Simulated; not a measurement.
## Run report: MoC2, geometry relaxation

System: MoC2 (I4/mmm, 3 atoms in the cell).
Method: DFT r2SCAN, scalar-relativistic, plane waves, PAW, no spin polarisation.

The structure was made by swapping elements on the sites of another compound; it need not be a known phase. It belongs to a series of runs on one base structure; here: Si -> C, W -> Mo on all its sites, cell and atoms relaxed. Figures and captions count atoms from 1; the log counts them from 0 in places.

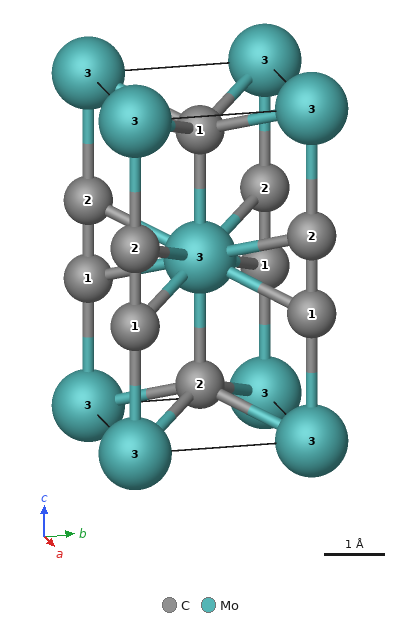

Fig. 1: The structure as given in the input (ball-and-stick view of the cell 2 times as large as that of the calculation, set on its symmetry axes, seen slightly off an axis; atoms are numbered from 1 in the order of the input). Near neighbours in the crystal (not all of them lie inside the picture): C has 1 C at 1.37 Å and 5 Mo at 2.24 to 2.29 Å; Mo has 10 C at 2.24 to 2.29 Å.

## Input file
```yaml
crystal:
  lattice:
    - [-1.546586061, 1.546586061, 2.9258592171]
    - [1.546586061, -1.546586061, 2.9258592171]
    - [1.546586061, 1.546586061, -2.9258592171]
  atoms:
    - { symbol: C, position: [0.3827925284, 0.3827925284, 0.0] }
    - { symbol: C, position: [0.6172074716, 0.6172074716, 0.0] }
    - { symbol: Mo, position: [0.0, 0.0, 0.0] }
basis:
  ecutwfc: 500
kpoints:
  mp_grid: { grid: [18, 18, 18] }
hamiltonian:
  xc: r2scan
scf:
  occupations: { method: gaussian, width: 0.1 }
output:
  forces: true
  stress: true
  eigenvalues: true
relax:
  adjacent_minimum: "off"
  f_tol: 0.01
  max_steps: 60
  cell: { stress_tol: 0.1 }
```

Launched with:
```bash
dft run input.yaml --threads 1 --pin off --max-ram 2560MiB --backend cpu --events-out ev --progress --plain --runs-dir out
```

## Output
```
Engine: dft, x86_64-unknown-linux-gnu
Pseudopotentials: kind: paw
Pseudopotential: C, paw, valence charge 4, recommended cutoff 500 eV (meta_gga), C.paw
Pseudopotential: Mo, paw, valence charge 14, recommended cutoff 500 eV (meta_gga), Mo.paw
Functional definition: r2SCAN
  parameter k0 = 0.174
  parameter k1 = 0.065
  parameter a1 = 4.9479
  exchange = r2scan_x(k0 = k0, k1 = k1, a1 = a1)
  correlation = r2scan_c
Crystal: 3 atoms, lattice volume = 27.994 Å³
Basis set: ecut = 500 eV, 719 PW (Γ), exchange–correlation on 108×108×108 points (64 copies of the dense FFT grid, shifted against one another)
Bands: 15, of which v1, the nominal top of the filled ones, is band 11 counted from 1 (10 counted from 0)
Symmetry: 16 space group operations
Space group: I4/mmm (ITA 139), of the structure as read, at distance tolerance 3.0e-5 Å
k-points: 480 of 5832
Non-local potential: C, projectors of the file, l = 0: 2, l = 1: 2, l = 2: 1
Non-local potential: Mo, projectors of the file, l = 0: 3, l = 1: 2, l = 2: 2, l = 3: 1
PAW form: soft (Blöchl's): semilocal exchange-correlation on the pseudo side does not see the compensation charge
PAW frozen core: C, regenerated for the run's functional (the file was generated under x = pbe(κ = 0.804, μ = 0.2195149727645171), c = pbe(β = 0.06672455060314922))
PAW frozen core: Mo, regenerated for the run's functional (the file was generated under x = pbe(κ = 0.804, μ = 0.2195149727645171), c = pbe(β = 0.06672455060314922))
PAW one-centre angular grid: C, 302 points (default); XC on 239 of its mesh's 2573 points in the sphere
PAW one-centre angular grid: Mo, 590 points (default); XC on 160 Gauss nodes
Initial density: superposition of atomic densities (neutral atoms: chi_scale 0, normalization atom), corrected by the library's trained network
Initial wavefunctions: pseudopotential atomic-orbital guess
Functional: x = r2scan, c = r2scan; τ floored in thin density (d = 2e-4 eV/Å³)
SCF iter   1: F=—  HF=-5468.038521 eV  |F-HF|=—  |Δ(HF+E_count)|=         —  Δρ=2.08e-2  dr2=8.70e-2  dr2_τ=3.15e-1  ethr=1.77e-3  ⟨swp⟩=5.4  Hψ=39067  notcnv=0
preconditioner: auto → Kerker (q_TF=auto, 2.621 Å⁻¹)  [metal: Δε(μ)=0.008 eV  Ē_g=9.779 eV  σ=0.100 eV  W_gap=0.04  n_scr=10 (ndim 8)  ℏωp=26.3 eV  f_vac=0.000  D(μ)=1.78/eV (n_scr^D=14)]
SCF iter   2: F=—  HF=-5468.071072 eV  |F-HF|=—  |Δ(HF+E_count)|=   3.26e-2  Δρ=1.16e-2  dr2=2.14e-2  dr2_τ=1.28e-3  ethr=3.95e-4  ⟨swp⟩=2.9  Hψ=16412  notcnv=0  defer=26
SCF iter   3: F=—  HF=-5468.068548 eV  |F-HF|=—  |Δ(HF+E_count)|=   2.52e-3  Δρ=2.14e-3  dr2=1.30e-3  dr2_τ=4.32e-4  ethr=9.71e-5  ⟨swp⟩=2.8  Hψ=13141  notcnv=0  defer=26
SCF iter   4: F=—  HF=-5468.068657 eV  |F-HF|=—  |Δ(HF+E_count)|=   1.09e-4  Δρ=7.65e-4  dr2=1.17e-4  dr2_τ=8.96e-6  ethr=5.92e-6  ⟨swp⟩=2.5  Hψ=11318  notcnv=0  defer=26
SCF iter   5: F=—  HF=-5468.068715 eV  |F-HF|=—  |Δ(HF+E_count)|=   5.86e-5  Δρ=1.86e-4  dr2=1.32e-5  dr2_τ=1.10e-6  ethr=5.33e-7  ⟨swp⟩=2.3  Hψ=10583  notcnv=0  defer=26
SCF iter   6: F=—  HF=-5468.068718 eV  |F-HF|=—  |Δ(HF+E_count)|=   2.67e-6  Δρ=5.10e-5  dr2=4.41e-7  dr2_τ=5.06e-8  ethr=5.99e-8  ⟨swp⟩=2.2  Hψ=10845  notcnv=0  defer=26
SCF iter   7: F=-5468.068719 eV  HF=-5468.068719 eV  |F-HF|=2.06e-8  |Δ(HF+E_count)|=   4.97e-7  Δρ=1.09e-5  dr2=1.71e-8  dr2_τ=1.30e-9  ethr=4.55e-10  ⟨swp⟩=6.3  Hψ=34979  notcnv=0
SCF 1 converged in 7 iterations: F = -5468.068719 eV  dr2 = 1.71e-8
  greatest PAW one-centre occupation: 0.997 electrons in one spin orbital (limit 2), on the Mo atom at site 2 (counted from 0), in its partial waves of l = 0
relax step   1: F+E_penalty+E_count = -5468.06871857 eV  Δ(F+E_penalty+E_count) = +0.000e0 eV  max|allowed force component| = 8.771e-2 eV/Å  Δτ_max = 0.0000 Å  P = +0.289 GPa  Ω = 27.994 Å³  (7 SCF iters, dr2 threshold 1.00e-7 eV, accepted)
Crystal: 3 atoms, lattice volume = 28.003 Å³
Initial density: handed on by an earlier stage of this run
Initial wavefunctions: those handed on with the density
iter 1 solved again at ethr=1.41e-7 eV; its pass at ethr=3.10e-3 eV (dr2=3.09e-5 eV) is discarded
SCF iter   1: F=—  HF=-5468.068803 eV  |F-HF|=—  |Δ(HF+E_count)|=         —  Δρ=3.27e-4  dr2=3.15e-5  dr2_τ=1.38e-5  ethr=1.41e-7  ⟨swp⟩=1.2  Hψ=42360  notcnv=0
preconditioner: auto → Kerker (q_TF=auto, 2.621 Å⁻¹)  [metal: Δε(μ)=0.002 eV  Ē_g=9.704 eV  σ=0.100 eV  W_gap=0.01  n_scr=10 (ndim 8)  ℏωp=26.3 eV  f_vac=0.000  D(μ)=1.81/eV (n_scr^D=14)]
SCF iter   2: F=—  HF=-5468.068801 eV  |F-HF|=—  |Δ(HF+E_count)|=   2.21e-6  Δρ=1.56e-4  dr2=4.97e-6  dr2_τ=6.16e-7  ethr=1.41e-7  ⟨swp⟩=2.8  Hψ=10483  notcnv=0
SCF iter   3: F=—  HF=-5468.068799 eV  |F-HF|=—  |Δ(HF+E_count)|=   1.37e-6  Δρ=4.76e-5  dr2=4.86e-7  dr2_τ=6.68e-8  ethr=2.26e-8  ⟨swp⟩=2.5  Hψ=10524  notcnv=0
SCF iter   4: F=-5468.068799 eV  HF=-5468.068799 eV  |F-HF|=3.99e-9  |Δ(HF+E_count)|=   1.33e-7  Δρ=6.88e-6  dr2=7.43e-9  dr2_τ=7.98e-10  ethr=1.36e-9  ⟨swp⟩=6.0  Hψ=33077  notcnv=0
SCF 2 converged in 4 iterations: F = -5468.068799 eV  dr2 = 7.43e-9
relax step   2: F+E_penalty+E_count = -5468.06879913 eV  Δ(F+E_penalty+E_count) = -8.055e-5 eV  max|allowed force component| = 4.289e-2 eV/Å  Δτ_max = 0.0004 Å  P = +0.080 GPa  Ω = 28.003 Å³  energy of the carried Pulay correction = -4.023e-6 eV  (4 SCF iters, dr2 threshold 3.00e-7 eV, accepted)
Crystal: 3 atoms, lattice volume = 28.000 Å³
iter 1 solved again at ethr=8.02e-8 eV; its pass at ethr=3.10e-3 eV (dr2=1.76e-5 eV) is discarded
SCF iter   1: F=—  HF=-5468.068837 eV  |F-HF|=—  |Δ(HF+E_count)|=         —  Δρ=3.08e-4  dr2=1.93e-5  dr2_τ=1.37e-5  ethr=8.02e-8  ⟨swp⟩=2.1  Hψ=46712  notcnv=0
preconditioner: auto → Kerker (q_TF=auto, 2.621 Å⁻¹)  [metal: Δε(μ)=0.003 eV  Ē_g=9.703 eV  σ=0.100 eV  W_gap=0.02  n_scr=10 (ndim 8)  ℏωp=26.3 eV  f_vac=0.000  D(μ)=1.80/eV (n_scr^D=14)]
SCF iter   2: F=—  HF=-5468.068837 eV  |F-HF|=—  |Δ(HF+E_count)|=   2.88e-7  Δρ=1.67e-4  dr2=4.26e-6  dr2_τ=2.47e-7  ethr=8.02e-8  ⟨swp⟩=2.4  Hψ=10190  notcnv=0
SCF iter   3: F=—  HF=-5468.068836 eV  |F-HF|=—  |Δ(HF+E_count)|=   1.01e-6  Δρ=4.13e-5  dr2=3.74e-7  dr2_τ=1.38e-7  ethr=1.93e-8  ⟨swp⟩=2.5  Hψ=10520  notcnv=0
SCF iter   4: F=-5468.068835 eV  HF=-5468.068835 eV  |F-HF|=5.00e-9  |Δ(HF+E_count)|=   6.48e-8  Δρ=6.35e-6  dr2=6.32e-9  dr2_τ=4.37e-10  ethr=1.36e-9  ⟨swp⟩=5.2  Hψ=26347  notcnv=0
SCF 3 converged in 4 iterations: F = -5468.068835 eV  dr2 = 6.32e-9
relax step   3: F+E_penalty+E_count = -5468.06883548 eV  Δ(F+E_penalty+E_count) = -3.635e-5 eV  max|allowed force component| = 1.333e-3 eV/Å  Δτ_max = 0.0005 Å  P = -0.026 GPa  Ω = 28.000 Å³  energy of the carried Pulay correction = -2.670e-6 eV  (4 SCF iters, dr2 threshold 3.00e-7 eV, accepted)
Initial wavefunctions: pseudopotential atomic-orbital guess (no wavefunctions were taken with the density)
iter 1 solved again at ethr=1.56e-8 eV; its pass at ethr=3.10e-3 eV (dr2=3.44e-6 eV) is discarded
SCF iter   1: F=—  HF=-5468.068839 eV  |F-HF|=—  |Δ(HF+E_count)|=         —  Δρ=6.65e-6  dr2=6.40e-9  dr2_τ=8.02e-10  ethr=1.56e-8  ⟨swp⟩=3.9  Hψ=60825  notcnv=0
preconditioner: auto → Kerker (q_TF=auto, 2.621 Å⁻¹)  [metal: Δε(μ)=0.003 eV  Ē_g=9.704 eV  σ=0.100 eV  W_gap=0.01  n_scr=10 (ndim 8)  ℏωp=26.3 eV  f_vac=0.000  D(μ)=1.80/eV (n_scr^D=14)]
SCF iter   2: F=—  HF=-5468.068840 eV  |F-HF|=—  |Δ(HF+E_count)|=   6.29e-7  Δρ=4.24e-6  dr2=2.83e-9  dr2_τ=1.79e-10  ethr=2.91e-11  ⟨swp⟩=2.8  Hψ=11968  notcnv=0
SCF iter   3: F=—  HF=-5468.068840 eV  |F-HF|=—  |Δ(HF+E_count)|=   2.32e-9  Δρ=8.09e-7  dr2=2.00e-10  dr2_τ=5.02e-11  ethr=1.29e-11  ⟨swp⟩=2.0  Hψ=10621  notcnv=0
SCF iter   4: F=-5468.068840 eV  HF=-5468.068840 eV  |F-HF|=1.09e-11  |Δ(HF+E_count)|=  1.46e-11  Δρ=3.95e-7  dr2=3.32e-11  dr2_τ=5.01e-12  ethr=1.00e-12  ⟨swp⟩=5.6  Hψ=28624  notcnv=0
SCF 4 converged in 4 iterations: F = -5468.068840 eV  dr2 = 3.32e-11
relax step   4: F+E_penalty+E_count = -5468.06883962 eV  Δ(F+E_penalty+E_count) = -4.139e-6 eV  max|allowed force component| = 1.387e-3 eV/Å  Δτ_max = 0.0000 Å  P = -0.026 GPa  Ω = 28.000 Å³  stress off target by 6.68e-2 GPa  SCF on the basis re-selected at this cell (its energy is not comparable with the rows above)  (4 SCF iters)
```

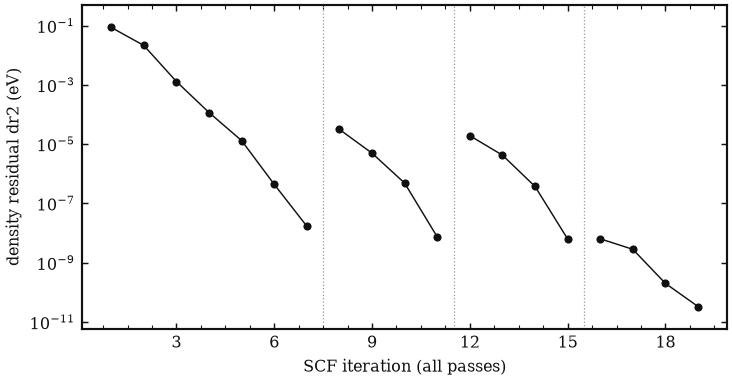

Fig. 2: Convergence of the self-consistent field: density residual dr2 against the SCF iteration. The dotted lines part the SCF passes of the relaxation: geometry steps, rejected trials and re-solves on a re-selected basis. The passes take 7, 4, 4 and 4 iterations.

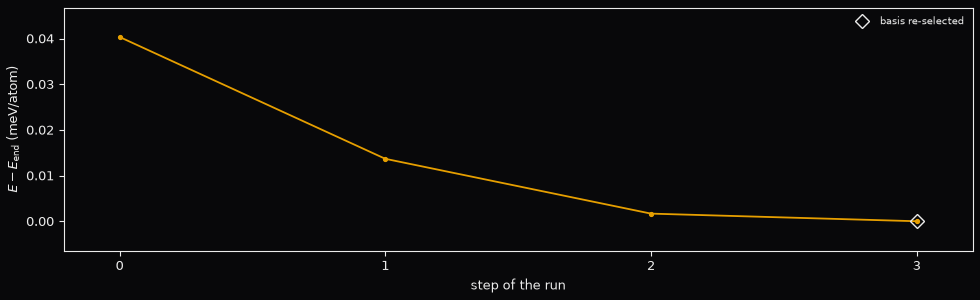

Fig. 3: Progress of the relaxation, step by step (the first geometry is step 0 here and step 1 in the log). The atoms keep their places relative to the cell (all moves are under 0.005 Å). The space group stays I4/mmm (No. 139). After 2 geometry steps the energy has fallen by next to nothing (0.0 meV per atom). Largest force component: 0.088 eV/Å at the start, 0.0014 eV/Å at the end. The pressure goes from 0.29 to −0.03 GPa. A last SCF at the same geometry on a re-selected plane-wave basis shifts the energy by next to nothing (0.0 meV per atom). (Atoms are counted from 1 in the order of the input.)

```
basis re-selected at this cell: Δ(F+E_penalty+E_count) = -4.139e-6 eV, ΔP = -0.000 GPa vs the last step (what re-selecting the basis moved, of the pressure what is left beyond the Pulay correction that the steps carried, after the strain that the cell walked since its last selection, with what the two solves' SCF thresholds leave and, on support functions, any second-order correction that the steps lacked; it is no measure of the basis error at this ecutwfc). This SCF's stress stands 6.68e-2 GPa from its target on what of the cell is left free (relax.cell.stress_tol is 1.00e-1 GPa) and its largest allowed force component is 1.39e-3 eV/Å (relax.f_tol is 1.00e-2 eV/Å): within both
SCF converged after 4 iterations
Free energy (F): -5468.068840 eV
Harris-Foulkes:  -5468.068840 eV  (|F-HF|=1.09e-11)
Internal energy: -5468.059832 eV  (E = F + TS)
E sigma→0 (E₀):  -5468.064336 eV
Entropy (-TS):   -0.009007 eV (-3.002 meV/atom)
Fermi energy:    17.399674 eV
--- Per-component energies (eV) ---
  E_band       = -62.866619
  E_kinetic    = 618.528616
  E_local      = -1007.631403  (includes V_loc(G=0)·N_el)
  E_nonlocal   = 196.488384
  E_hartree    = 324.434582
  E_xc         = -273.116918
  E_vxc        = -386.264487  (∫ρ·V_xc dr)
  E_paw        = -3417.882733  (= ΣΔE_a)
  E_vpaw       = -156.401665  (= ΣTr[D̂ρ^β])
  E_aug_tail   = 0.000012  (compensation charges beyond the density's cutoff)
  E_vtau       = 23.544658  (kinetic-family band-sum trace: ∫τ·v_τ [+ j·A + Jᵃ·Aᵃ] dr)
  E_ewald      = -1908.609621
  E_core_change = -0.270751  (= ΣΔE_core)
  E_smearing   = -0.009007  (= −TS)
  E_closure    = -0.000000  (closes the sum)
  Σ components = -5468.068840   (vs F -5468.068840, Δ=0.00e0)
--- Forces (eV/Å), atoms counted from 1 ---
  atom   1  C      0.00000000     0.00000000     0.00138747
  atom   2  C      0.00000000     0.00000000    -0.00138747
  atom   3  Mo     0.00000000     0.00000000     0.00000000
  max |Σ_I F_I| component: 2.78e-17 eV/Å
--- Stress (GPa, compression-positive) ---
       -0.066831       0.000000       0.000000
        0.000000      -0.066831       0.000000
        0.000000      -0.000000       0.055284
  P = ⅓ Tr σ = -0.0261 GPa (-0.261 kbar)
--- Band table (eV; the first three rows and the last of 480) ---
  k-point 0: bands = ["-46.3341", "-19.6786", "-19.6786", "-19.3801", "-1.0363", "8.8948", "12.2979", "13.8254", "14.0271", "14.0271", "14.4084", "14.4084", "17.0902", "19.4204", "24.4338"]
  k-point 1: bands = ["-46.3321", "-19.6925", "-19.6878", "-19.3805", "-0.9527", "8.9441", "11.9480", "13.4189", "13.6236", "13.8969", "14.5446", "14.9590", "17.6536", "19.7826", "23.8249"]
  k-point 2: bands = ["-46.3261", "-19.7311", "-19.7142", "-19.3816", "-0.7214", "9.0692", "11.3818", "12.3405", "12.9674", "13.5438", "15.6058", "15.8251", "18.2455", "20.8752", "22.5892"]
  k-point 479: bands = ["-46.3206", "-19.7113", "-19.7113", "-19.5699", "-0.1677", "6.8567", "12.9777", "12.9777", "13.0888", "14.3868", "17.4030", "17.4351", "17.4351", "21.8173", "23.3350"]
--- Relaxed structure (3 steps of the walk, 3 accepted, 1 SCFs on fresh bases) ---
  F+E_penalty+E_count = -5468.06883962 eV   max|allowed force component| = 1.387e-3 eV/Å   (the final SCF, on the basis selected at the relaxed cell)
  cell:  # Å, volume = 28.0000 Å³
    - [-1.5463273176851566, 1.5463273176851566, 2.927485310490881]
    - [1.5463273176851566, -1.5463273176851566, 2.927485310490881]
    - [1.5463273176851566, 1.5463273176851566, -2.927485310490881]
  atoms:
    - { symbol: C, position: [0.3826307047585574, 0.3826307047585574, -3.144161916516946e-35] }
    - { symbol: C, position: [0.6173692952414426, 0.6173692952414426, -6.327249303143521e-35] }
    - { symbol: Mo, position: [-3.087987983578033e-21, -3.0879879835780537e-21, 4.7022224630584075e-36] }
```

## Trajectory as extended XYZ (Å, eV, eV/Å), 4 frames, from step=1 to step=4
```
3
Lattice="-1.5466 1.5466 2.9259 1.5466 -1.5466 2.9259 1.5466 1.5466 -2.9259" Properties=species:S:1:pos:R:3:forces:R:3 step=1 energy=-5468.06872 pressure_GPa=0.29
C     0.0000    0.0000    2.2400    0.0000   0.0000  -0.0877
C     0.0000    0.0000    3.6117    0.0000   0.0000   0.0877
Mo    0.0000    0.0000    0.0000    0.0000   0.0000   0.0000
3
Lattice="-1.5466 1.5466 2.9267 1.5466 -1.5466 2.9267 1.5466 1.5466 -2.9267" Properties=species:S:1:pos:R:3:forces:R:3 step=2 energy=-5468.06880 pressure_GPa=0.08
C     0.0000    0.0000    2.2402    0.0000   0.0000  -0.0429
C     0.0000    0.0000    3.6132    0.0000   0.0000   0.0429
Mo    0.0000    0.0000    0.0000    0.0000   0.0000   0.0000
3
Lattice="-1.5463 1.5463 2.9275 1.5463 -1.5463 2.9275 1.5463 1.5463 -2.9275" Properties=species:S:1:pos:R:3:forces:R:3 step=3 energy=-5468.06884 pressure_GPa=-0.03
C     0.0000    0.0000    2.2403    0.0000   0.0000   0.0013
C     0.0000    0.0000    3.6147    0.0000   0.0000  -0.0013
Mo    0.0000    0.0000    0.0000    0.0000   0.0000   0.0000
3
Lattice="-1.5463 1.5463 2.9275 1.5463 -1.5463 2.9275 1.5463 1.5463 -2.9275" Properties=species:S:1:pos:R:3:forces:R:3 step=4 energy=-5468.06884 pressure_GPa=-0.03
C     0.0000    0.0000    2.2403    0.0000   0.0000   0.0014
C     0.0000    0.0000    3.6147    0.0000   0.0000  -0.0014
Mo    0.0000    0.0000    0.0000    0.0000   0.0000   0.0000
```

## Summary

| quantity | value |
| --- | --- |
| outcome | converged |
| space group (tolerance 0.01 Å) | I4/mmm (139) |
| electrons treated | 22 |
| free energy | −5468.0688 eV |
| Fermi energy | 17.400 eV |
| gap on the k-point mesh | none (metallic) |
| pressure | −0.03 GPa |
| final volume | 28.00 Å³ |
| largest force (length of the vector) at the end | 0.001 eV/Å |
| final cell | a = 3.654 Å, b = 3.654 Å, c = 3.654 Å, α = 129.93°, β = 129.93°, γ = 73.52° |
| hardware | 1 thread of Intel Xeon @ 2.70GHz, 189 GiB of memory available, shared host |
| wall time | 84 s |
| peak memory | 0.64 GiB |
